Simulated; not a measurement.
# Magnetic order in a calculation of BaCoSO

BaCoSO, orthorhombic, space group Cmcm (No. 63). Collinear spins, PBE+U. Red arrows stand for moments up, blue ones for moments down; the arrows' direction in space is only a way to draw them. Other atoms are drawn small. Thin lines mark a cell that repeats in the calculation.

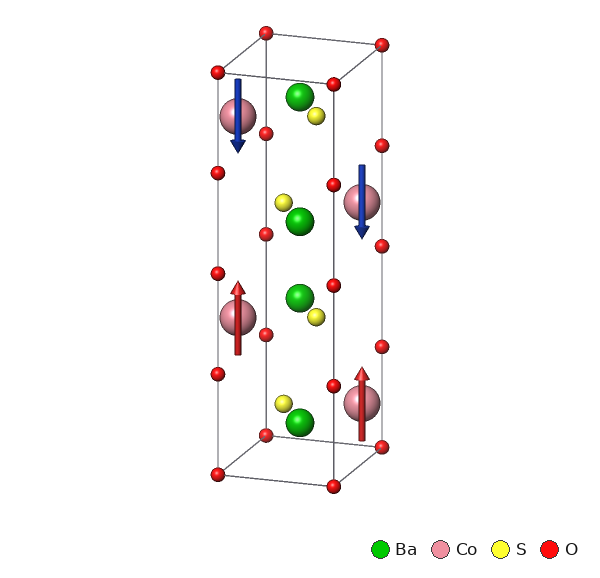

The Co atoms carry 2.35 μB each, as the program attributes them to the atoms. Weaker moments, up to 0.14 μB on O, have no arrow. Counted once each, as many moments point up as down, so the order is antiferromagnetic. Seen from any one Co atom, of the 2 Co at 3.94 Å, 1 is parallel and 1 antiparallel; both Co at 4.04 Å are parallel; of the 4 Co at 5.46 Å, 2 are parallel and 2 antiparallel. Whether this order is the lowest in energy takes runs of other orders to tell.

Measured cost: 46 s on 4 threads of Arm Neoverse V2, shared host (SCF, PBE+U, spin-polarised, BaCoSO, 16 atoms, k-mesh 6×6×2, cutoff 420 eV).
